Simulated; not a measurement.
## AlP (F-43m): vibrational entropy S against temperature, fitted and tested on a withheld row

The database entry behind the starting cell differs from later determinations by our own check (0.1 to 0.3 % short, probably kX units), so it need not match the best structure at ambient conditions.

System: AlP (F-43m), 1 Al and 1 P in the cell. Cell as run: a = 3.894, b = 3.894, c = 3.894 Å, angles 60.0, 60.0, 60.0°, 2 atoms. From the study “Lattice dynamics of AlP (F-43m)”.

Method: DFT PBE, scalar-relativistic, plane waves, PAW; PAW set soft_1. Settings shared by all rows: cutoff 420 eV, 12×12×12 k-mesh, 4×4×4 q-mesh, fixed occupations, PAW set soft 1. The program's warnings: phonon interpolation lacks quadrupole term. Without the field, the optical modes at Γ form one degenerate level at 426 cm⁻¹. With the macroscopic field of the longitudinal modes the top of the zone-centre spectrum lies at 482 cm⁻¹, against 426 cm⁻¹ without it. These are harmonic frequencies at zero temperature: anharmonic shifts, linewidths and thermal expansion are left out.

Harmonic thermodynamic functions per atom, from the density of states. Interpolated from a 4×4×4 q mesh.

The table, with one value held back:

```csv
temperature (K),vibrational entropy S (J/mol-atom/K)
0,0.00
50,1.05
100,4.78
200,13.64
300,21.34
400,27.57
500,?
600,36.96
700,40.65
800,43.87
900,46.74
1000,49.32
```

What vibrational entropy S should the row at temperature = 500 K hold? Fit a suitable law to the other rows.

**Law.** At high temperature the harmonic entropy is S = 3R [ln(T/θ₀) + 1] + b/T², with kθ₀ the geometric mean of ħω, so S − 3R ln T is a straight line in 1/T² (3R = 24.943 J/(mol K), T in K). Only rows from 300 K up are used. In symbols, S − 3R ln T = c0 + c1 (10⁴/T²), with vibrational entropy S in J/mol-atom/K.

**Fit.** Least squares on 7 rows: the means are 0.0371096 for 10⁴/T² and -122.422 for S − 3R ln T; the sums about the means are Sxx = 0.00829651 and Sxy = 0.168827. So c1 = Sxy/Sxx = 20.3492 and c0 = -122.422 − c1 × 0.0371096 = -123.177.

| temperature (K) | 10⁴/T² | S − 3R ln T | computed | fit | computed − fit |
| --- | --- | --- | --- | --- | --- |
| 300 | 0.11111 | -120.9317 | 21.34 | 21.356 | -0.016 |
| 400 | 0.0625 | -121.8775 | 27.57 | 27.542 | 0.028 |
| 600 | 0.027778 | -122.6012 | 36.96 | 36.949 | 0.011 |
| 700 | 0.020408 | -122.7562 | 40.65 | 40.645 | 0.005 |
| 800 | 0.015625 | -122.8669 | 43.87 | 43.878 | -0.008 |
| 900 | 0.012346 | -122.9349 | 46.74 | 46.749 | -0.009 |
| 1000 | 0.01 | -122.9829 | 49.32 | 49.329 | -0.009 |

The intercept is 3R (1 − ln θ₀), so θ₀ = exp(1 − c0/3R) = 379 K, or 264 cm⁻¹.

**Prediction.** At temperature = 500 K, 10⁴/T² = 0.04, the fit gives S − 3R ln T = -122.3630, so the law predicts 32.650 J/mol-atom/K. The computed value is 32.67 J/mol-atom/K, 0.020 above the prediction (0.1 % of it). The row lies between fitted rows, so this is an interpolation.

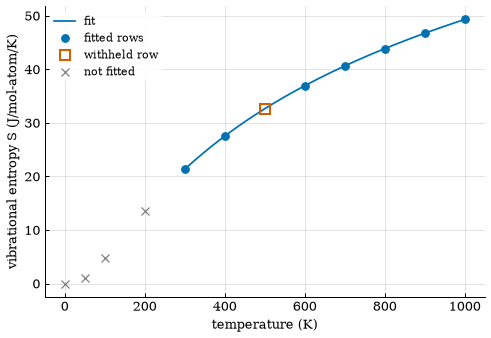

The rows, the fitted law and the withheld row.

The run (DFPT phonons, PBE, AlP, 2 atoms, k-mesh 12×12×12, cutoff 420 eV, q-mesh 4×4×4) took 67 s on 4 threads of Arm Neoverse V2, shared host.

[Logs are printed without paths, hosts, clocks, repeated set-up lines and the standing remarks that a program may print on its own settings, such as how far it seeks lower states.]

[Hosts, paths, dates, database ids (printed as entryN), source tags and the programs' standing remarks are cut or masked in the printed files.]
